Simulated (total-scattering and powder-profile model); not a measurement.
# Ca₃Ru₂O₇: G(r) from the crystal structure

Ca₃Ru₂O₇, orthorhombic, space group Cmc2₁ (No. 36), a = 19.520 Å, b = 5.377 Å and c = 5.556 Å (computed by DFT). The reduced pair distribution function G(r) below was computed from this structure for X-rays, with data up to Q = 22 Å⁻¹.

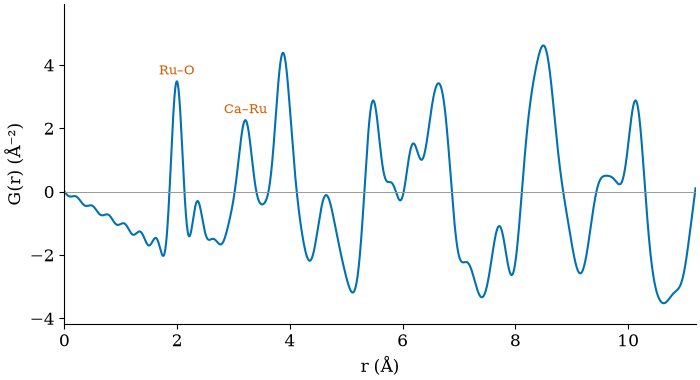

Ru–O pairs make the first peak, at 1.99 Å. In the structure Ru has six O neighbours at 1.98 to 2.01 Å. Ca–O pairs at 2.28 to 2.68 Å lie under the same peak or beside it. Next come O–O pairs at 2.75 to 2.89 Å. With X-rays a pair counts by the product of its electrons: Ru–Ru weighs 30 times as much as O–O. Below the first distance there are no pairs, so G(r) falls along −4πρ₀r, here with ρ₀ = 0.082 atoms/Å³; the ripples on that line and between the peaks come from the cut at Q = 22 Å⁻¹.
